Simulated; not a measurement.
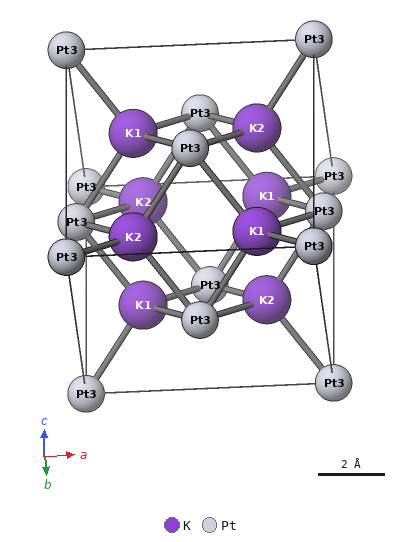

Figure 1. The structure (ball-and-stick view of the cell 4 times as large as that of the calculation, set on its symmetry axes, seen at an oblique angle; atoms are numbered from 1 in the order of the input). An atom can appear more than once, as a periodic image. Near neighbours in the periodic cell (some may lie outside the picture): K has 4 Pt at 3.27 Å; Pt has 8 K at 3.27 Å.

# Run report: K$_{2}$Pt, single-point calculation

- system: K$_{2}$Pt (Fm-3m, 3 atoms in the cell)
- method: DFT PBEsol, spin-orbit coupling, plane waves, PAW

The structure derives from a Materials Project entry. It belongs to a series of runs on one base structure; here: states of the whole zone by energy, transport at constant relaxation time. Figures and captions count atoms from 1; the log counts them from 0 in places.

**The input**
```yaml
crystal:
  lattice:
    - [0.0, 3.7814632783, 3.7814632783]
    - [3.7814632783, 0.0, 3.7814632783]
    - [3.7814632783, 3.7814632783, 0.0]
  atoms:
    - { symbol: K, position: [0.75, 0.75, 0.75] }
    - { symbol: K, position: [0.25, 0.25, 0.25] }
    - { symbol: Pt, position: [0.0, 0.0, 0.0] }
basis:
  ecutwfc: 420
  ecutrho_ratio: 4
kpoints:
  mp_grid: { grid: [6, 6, 6] }
hamiltonian:
  xc: pbesol
scf:
  occupations: { method: gaussian, width: 0.05 }
output:
  forces: true
  stress: true
  eigenvalues: true
  populations: true
  states_by_energy: { minimum_broadening: 0.05 }
magnetization:
  noncollinear: true
  spin_orbit: true
```

Run on 4 threads of Arm Neoverse V2, 112 GiB of memory available, shared host.

Run as:
```bash
dft run input.yaml --threads 4 --pin off --max-ram 9216MiB --backend cpu --events-out ev --progress --plain --runs-dir out
```

**Log**
```
Engine: dft, aarch64-unknown-linux-gnu
Pseudopotentials: kind: paw_fr
Pseudopotential: K, paw_fr, valence charge 9, recommended cutoff 420 eV (normal), K.paw#standard-fr
Pseudopotential: Pt, paw_fr, valence charge 18, recommended cutoff 420 eV (normal), Pt.paw#standard-fr
Functional definition: PBEsol
  exchange = pbesol_x
  correlation = pbesol_c
non-collinear run that drives no moment, with spin-orbit: no starting moment large enough to seed its density (crystal.atoms[].spin), no starting occupations that ask for one, no magnetisation constraint and no magnetic field, so the semilocal B_xc is pinned to zero
Crystal: 3 atoms, lattice volume = 108.146 Å³
Basis set: ecut = 420 eV, 2085 PW (Γ), exchange–correlation on 72×72×72 points (8 copies of the dense FFT grid, shifted against one another)
Bands: 44, of which v1, the nominal top of the filled ones, is band 36 counted from 1 (35 counted from 0)
Symmetry: 48 space group operations + 48 with time reversal
Magnetic group: BNS 225.117 (UNI 1619), of the structure as read, at distance tolerance 4.8e-5 Å
k-points: 16 of 216
Projection manifold: j_resolved (fully-relativistic pseudo-atomic orbitals)
Non-local potential: K, projectors of the file, l = 0: 3, l = 1: 4, l = 2: 4
Non-local potential: Pt, projectors of the file, l = 0: 3, l = 1: 4, l = 2: 4, l = 3: 2
PAW form: soft (Blöchl's): semilocal exchange-correlation on the pseudo side does not see the compensation charge
PAW frozen core: K, regenerated for the run's functional, and the local potential with it (the file was generated under x = pbe(κ = 0.804, μ = 0.2195149727645171), c = pbe(β = 0.06672455060314922))
PAW frozen core: Pt, regenerated for the run's functional, and the local potential with it (the file was generated under x = pbe(κ = 0.804, μ = 0.2195149727645171), c = pbe(β = 0.06672455060314922))
PAW one-centre angular grid: K, 110 points (default); XC on 64 Gauss nodes
PAW one-centre angular grid: Pt, 590 points (default); XC on 64 Gauss nodes
Initial density: superposition of atomic densities (chi_scale 0.1, normalization cell, long waves kept (reshape's long-wave potential 0.00 eV rms))
Initial wavefunctions: pseudopotential atomic-orbital guess
Functional: x = pbesol(κ = 0.804, μ = 0.12345679012345678), c = pbesol(β = 0.046)
SCF iter   1: F=—  HF=-15454.052575 eV  |F-HF|=—  |Δ(HF+E_count)|=         —  Δρ=1.44e-1  dr2=4.67e1  dr2_m=0.00e0 (ungated)  ethr=3.10e-3  |M|=0.00e0 ∫|m|=0.00e0 μB  |m|>n=0.0e0 m-floor=0.0e0 τ_xc=0.0e0  β_m=0.30  ⟨swp⟩=9.9  Hψ=1810  notcnv=0
preconditioner: auto → Kerker (q_TF=auto, 2.271 Å⁻¹)  [metal: Δε(μ)=0.039 eV  Ē_g=10.456 eV  σ=0.050 eV  W_gap=0.37  n_scr=14 (ndim 8)  ℏωp=17.5 eV  f_vac=0.016  D(μ)=3.99/eV (n_scr^D=26)]
spin=Noncollinear: Kerker preconditioning applied to the charge; magnetization (m_x, m_y, m_z) channels mix plain (no charge-response kernel on spin).
SCF iter   2: F=—  HF=-15449.236673 eV  |F-HF|=—  |Δ(HF+E_count)|=    4.82e0  Δρ=1.68e-2  dr2=4.72e-1  dr2_m=0.00e0 (ungated)  ethr=3.10e-3  |M|=0.00e0 ∫|m|=0.00e0 μB  |m|>n=0.0e0 m-floor=0.0e0 τ_xc=0.0e0  β_m=0.30  ⟨swp⟩=3.0  Hψ=868  notcnv=0  defer=34
preconditioner: auto → none  [insulator: Δε(μ)=0.848 eV  Ē_g=10.640 eV  σ=0.050 eV  W_gap=1.00  n_scr=14 (ndim 8)  ℏωp=17.5 eV  f_vac=0.025  D(μ)=0.00/eV (n_scr^D=0)  ε∞_Penn≈3.7]
SCF iter   3: F=—  HF=-15449.169060 eV  |F-HF|=—  |Δ(HF+E_count)|=   6.76e-2  Δρ=9.75e-3  dr2=1.67e-1  dr2_m=0.00e0 (ungated)  ethr=1.31e-3  |M|=0.00e0 ∫|m|=0.00e0 μB  |m|>n=0.0e0 m-floor=0.0e0 τ_xc=0.0e0  β_m=0.51  ⟨swp⟩=3.0  Hψ=651  notcnv=0  defer=38
SCF iter   4: F=—  HF=-15449.209653 eV  |F-HF|=—  |Δ(HF+E_count)|=   4.06e-2  Δρ=5.26e-3  dr2=6.56e-2  dr2_m=0.00e0 (ungated)  ethr=4.63e-4  |M|=0.00e0 ∫|m|=0.00e0 μB  |m|>n=0.0e0 m-floor=0.0e0 τ_xc=0.0e0  β_m=0.64  ⟨swp⟩=2.6  Hψ=621  notcnv=0  defer=38
SCF iter   5: F=—  HF=-15449.206244 eV  |F-HF|=—  |Δ(HF+E_count)|=   3.41e-3  Δρ=1.63e-3  dr2=9.02e-3  dr2_m=0.00e0 (ungated)  ethr=1.82e-4  |M|=0.00e0 ∫|m|=0.00e0 μB  |m|>n=0.0e0 m-floor=0.0e0 τ_xc=0.0e0  β_m=0.82  ⟨swp⟩=2.0  Hψ=438  notcnv=0  defer=38
SCF iter   6: F=—  HF=-15449.205108 eV  |F-HF|=—  |Δ(HF+E_count)|=   1.14e-3  Δρ=6.98e-4  dr2=1.30e-3  dr2_m=0.00e0 (ungated)  ethr=2.50e-5  |M|=0.00e0 ∫|m|=0.00e0 μB  |m|>n=0.0e0 m-floor=0.0e0 τ_xc=0.0e0  β_m=0.74  ⟨swp⟩=2.0  Hψ=429  notcnv=0  defer=38
SCF iter   7: F=—  HF=-15449.204907 eV  |F-HF|=—  |Δ(HF+E_count)|=   2.00e-4  Δρ=3.40e-4  dr2=2.98e-4  dr2_m=0.00e0 (ungated)  ethr=3.61e-6  |M|=0.00e0 ∫|m|=0.00e0 μB  |m|>n=0.0e0 m-floor=0.0e0 τ_xc=0.0e0  β_m=0.87  ⟨swp⟩=1.6  Hψ=375  notcnv=0  defer=38
SCF iter   8: F=—  HF=-15449.204863 eV  |F-HF|=—  |Δ(HF+E_count)|=   4.45e-5  Δρ=6.96e-5  dr2=1.63e-5  dr2_m=0.00e0 (ungated)  ethr=8.27e-7  |M|=0.00e0 ∫|m|=0.00e0 μB  |m|>n=0.0e0 m-floor=0.0e0 τ_xc=0.0e0  β_m=0.91  ⟨swp⟩=2.0  Hψ=424  notcnv=0  defer=38
SCF iter   9: F=—  HF=-15449.204773 eV  |F-HF|=—  |Δ(HF+E_count)|=   9.04e-5  Δρ=5.30e-6  dr2=6.74e-8  dr2_m=0.00e0 (ungated)  ethr=2.78e-10  |M|=0.00e0 ∫|m|=0.00e0 μB  |m|>n=0.0e0 m-floor=0.0e0 τ_xc=0.0e0  β_m=0.87  ⟨swp⟩=11.2  Hψ=1822  notcnv=0
SCF iter  10: F=-15449.204773 eV  HF=-15449.204773 eV  |F-HF|=1.40e-9  |Δ(HF+E_count)|=   1.27e-8  Δρ=8.96e-7  dr2=1.71e-9  dr2_m=0.00e0 (ungated)  ethr=1.87e-10  |M|=0.00e0 ∫|m|=0.00e0 μB  |m|>n=0.0e0 m-floor=0.0e0 τ_xc=0.0e0  ⟨swp⟩=2.0  Hψ=1056  notcnv=0
SCF 1 converged in 10 iterations: F = -15449.204773 eV  dr2 = 1.71e-9
  greatest PAW one-centre occupation: 1.000 electrons in one spin orbital (limit 2), on the Pt atom at site 2 (counted from 0), in its partial waves of l = 0
```

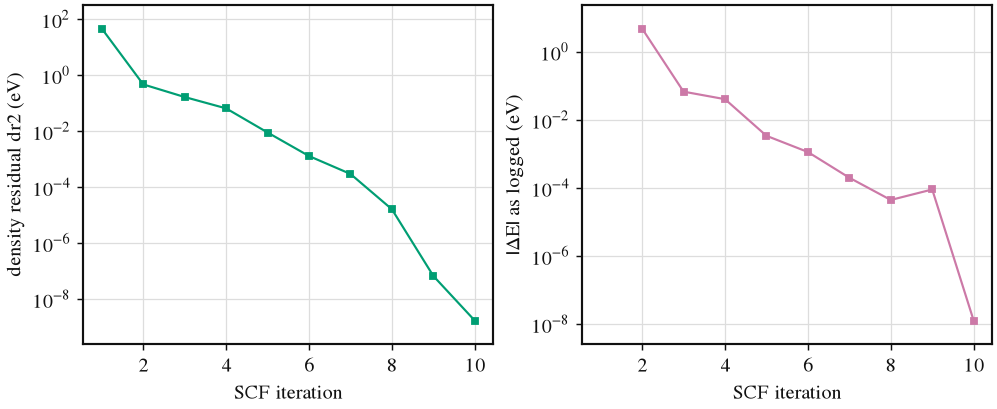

Figure 2. Convergence of the self-consistent field: density residual dr2 and size of the energy change against the SCF iteration. The residual falls at every step.

```
NSCF: frozen V_eff on 8 k-points
SCF converged after 10 iterations
Magnetization: |M| = 0.0000 μB,  M = (+0.0000, +0.0000, +0.0000) μB
Absolute magnetization: 0.0000 μB (∫|m|)
  site 0: m = (+0.0000, +0.0000, +0.0000) μB, |m| = 0.0000 μB  (R = 1.35 Å)
  site 1: m = (+0.0000, +0.0000, +0.0000) μB, |m| = 0.0000 μB  (R = 1.35 Å)
  site 2: m = (+0.0000, +0.0000, +0.0000) μB, |m| = 0.0000 μB  (R = 1.35 Å)
Free energy (F): -15449.204773 eV
Harris-Foulkes:  -15449.204773 eV  (|F-HF|=1.40e-9)
Internal energy: -15449.204773 eV  (E = F + TS)
E sigma→0 (E₀):  -15449.204773 eV
Fermi energy:    5.354195 eV
--- Per-component energies (eV) ---
  E_band       = -610.914299
  E_kinetic    = 1151.193290
  E_local      = -4282.336319  (includes V_loc(G=0)·N_el)
  E_nonlocal   = 221.336367
  E_hartree    = 1638.276347
  E_xc         = -526.403549
  E_vxc        = -628.503837  (∫ρ·V_xc dr)
  E_paw        = -10867.750496  (= ΣΔE_a)
  E_vpaw       = -349.154144  (= ΣTr[D̂ρ^β])
  E_aug_tail   = 0.000145  (compensation charges beyond the density's cutoff)
  E_ewald      = -2784.029135
  E_core_change = 0.508577  (= ΣΔE_core)
  E_smearing   = -0.000000  (= −TS)
  E_closure    = -0.000000  (closes the sum)
  Σ components = -15449.204773   (vs F -15449.204773, Δ=0.00e0)
--- Forces (eV/Å), atoms counted from 1 ---
  atom   1  K      0.00000000     0.00000000     0.00000000
  atom   2  K     -0.00000000    -0.00000000     0.00000000
  atom   3  Pt     0.00000000     0.00000000    -0.00000000
  max |Σ_I F_I| component: 1.04e-17 eV/Å
--- Stress (GPa, compression-positive) ---
       -0.481156      -0.000000       0.000000
        0.000000      -0.481156       0.000000
        0.000000       0.000000      -0.481156
  P = ⅓ Tr σ = -0.4812 GPa (-4.812 kbar)
--- Band table (eV; the first three rows and the last of 16) ---
  k-point 0: bands = ["-90.5574", "-90.5574", "-55.9470", "-55.9470", "-40.9589", "-40.9589", "-40.9589", "-40.9589", "-25.0603", "-25.0603", "-24.9929", "-24.9929", "-8.9096", "-8.9096", "-8.6926", "-8.6926", "-8.6507", "-8.6507", "-8.6507", "-8.6507", "-8.4218", "-8.4218", "-8.4218", "-8.4218", "2.2191", "2.2191", "3.6003", "3.6003", "3.6003", "3.6003", "4.7704", "4.7704", "4.7704", "4.7704", "4.8567", "4.8567", "7.6116", "7.6116", "8.1580", "8.1580", "8.1580", "8.1580", "10.0011", "10.0011"]
  k-point 1: bands = ["-90.5574", "-90.5574", "-55.9470", "-55.9470", "-40.9589", "-40.9589", "-40.9589", "-40.9589", "-25.0555", "-25.0555", "-24.9973", "-24.9973", "-8.8964", "-8.8964", "-8.7109", "-8.7109", "-8.6380", "-8.6380", "-8.6364", "-8.6364", "-8.4444", "-8.4444", "-8.4383", "-8.4383", "2.4517", "2.4517", "3.5955", "3.5955", "3.6009", "3.6009", "4.7618", "4.7618", "4.7808", "4.7808", "4.8429", "4.8429", "7.2089", "7.2089", "7.9863", "7.9863", "8.3125", "8.3125", "10.3897", "10.3897"]
  k-point 2: bands = ["-90.5574", "-90.5574", "-55.9470", "-55.9470", "-40.9590", "-40.9590", "-40.9589", "-40.9589", "-25.0428", "-25.0428", "-25.0093", "-25.0093", "-8.8609", "-8.8609", "-8.7567", "-8.7567", "-8.6041", "-8.6041", "-8.5967", "-8.5967", "-8.4974", "-8.4974", "-8.4824", "-8.4824", "3.0112", "3.0112", "3.5995", "3.5995", "3.6020", "3.6020", "4.7500", "4.7500", "4.8035", "4.8035", "4.8213", "4.8213", "6.3051", "6.3051", "8.2257", "8.2257", "8.6522", "8.6522", "10.4448", "10.4448"]
  k-point 15: bands = ["-90.5574", "-90.5574", "-55.9470", "-55.9470", "-40.9590", "-40.9590", "-40.9589", "-40.9589", "-25.0309", "-25.0309", "-25.0201", "-25.0201", "-8.8831", "-8.8831", "-8.8715", "-8.8715", "-8.6532", "-8.6532", "-8.5641", "-8.5641", "-8.4264", "-8.4264", "-8.4196", "-8.4196", "3.5553", "3.5553", "3.5588", "3.5588", "3.8547", "3.8547", "4.6401", "4.6401", "4.7332", "4.7332", "4.8338", "4.8338", "6.5235", "6.5235", "7.6576", "7.6576", "7.8246", "7.8246", "9.3590", "9.3590"]
--- Löwdin populations: 3 sites ---
  site symbol       q [e]
     0      K      8.3389
     1      K      8.3389
     2     Pt     19.1128
  spilling = 0.005819 (of n_electrons = 36.000000)
```

**File populations.tsv**
```
# site	symbol	l	j	q
# orbitals = lowdin
# n_electrons = 36.000000
# spilling = 0.005819
0	K	0_3S	0.5	1.985005
0	K	0_4S	0.5	0.367331
0	K	1_3P	0.5	1.995718
0	K	1_3P	1.5	3.990818
1	K	0_3S	0.5	1.985005
1	K	0_4S	0.5	0.367331
1	K	1_3P	0.5	1.995718
1	K	1_3P	1.5	3.990818
2	Pt	0_5S	0.5	1.982892
2	Pt	0_6S	0.5	1.435303
2	Pt	1_5P	0.5	1.998409
2	Pt	1_5P	1.5	3.994966
2	Pt	2_5D	1.5	3.929019
2	Pt	2_5D	2.5	5.772182
```

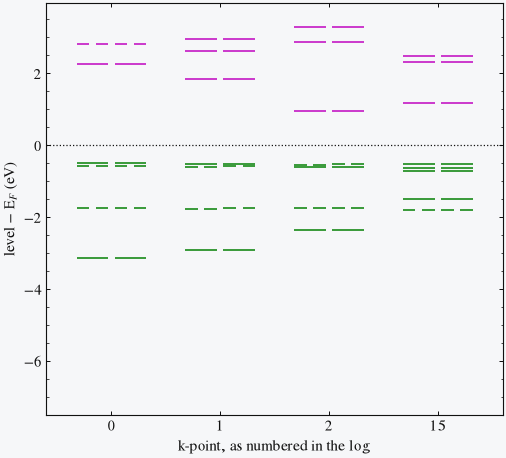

Figure 3. Kohn–Sham levels near the Fermi level (dotted) at the few k-points that the log prints; levels within 0.02 eV of each other stand side by side. Among these points the highest filled and lowest empty levels are 1.45 eV apart; the gap on the full mesh, 0.91 eV, has an edge at a point that isn't printed.

**Results in brief**

| quantity | value |
| --- | --- |
| outcome | converged |
| space group (tolerance 0.01 Å) | Fm-3m (225) |
| electrons treated | 36 |
| free energy | −15449.2048 eV |
| Fermi energy | 5.354 eV |
| gap on the k-point mesh | 0.91 eV |
| net moment of the cell | 0.00 μB |
| integrated absolute moment | 0.00 μB |
| pressure | −0.48 GPa |
| largest force (length of the vector) | under 0.001 eV/Å |
| wall time | 12 min (CPU time 42 min) |
| peak memory | 1.9 GiB |
